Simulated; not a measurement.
# NbSi₂: projected density of states

NbSi₂ in the hexagonal space group P6₂22, a = 4.819 Å and c = 6.592 Å. Calculated with the r²SCAN functional (a plane-wave cutoff of 500 eV and 12 × 12 × 6 k-points); the density of states was taken on 12 × 12 × 8 k-points. Zero is the Fermi level.

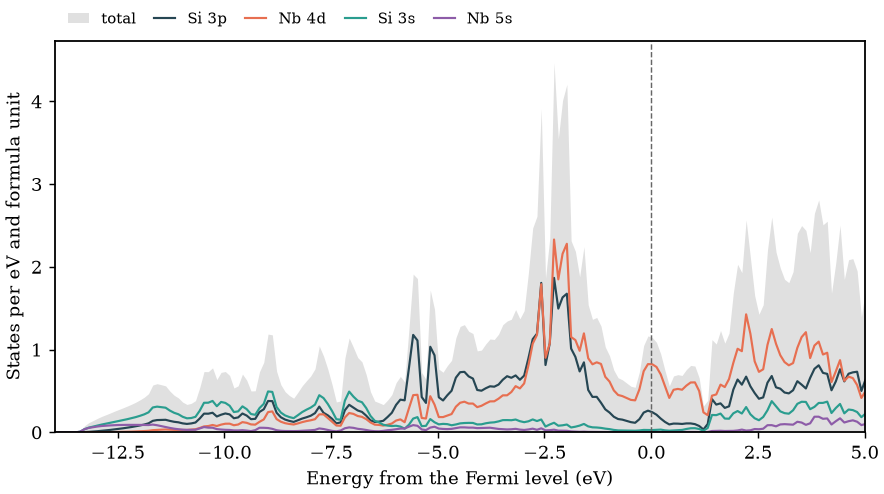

At the Fermi level the density of states is 1.2 states per eV and formula unit, mainly Nb 4d (72 %) with Si 3p (21 %). The Fermi level lies at a peak of the curve, which within 1.5 eV falls to 0.54 below and 0.32 above. From the Fermi level filled states run without a break down to −13.4 eV; the lowest 1 eV of this range is a mix of Si 3s (49 %), Nb 5s (37 %) and Si 3p (11 %).

The run (SCF, bands and DOS, r2SCAN, NbSi2, 9 atoms, k-mesh 12×12×6, cutoff 500 eV, dense mesh 12×12×8) took 2.6 min on 2 threads of Arm Neoverse V2, shared host.
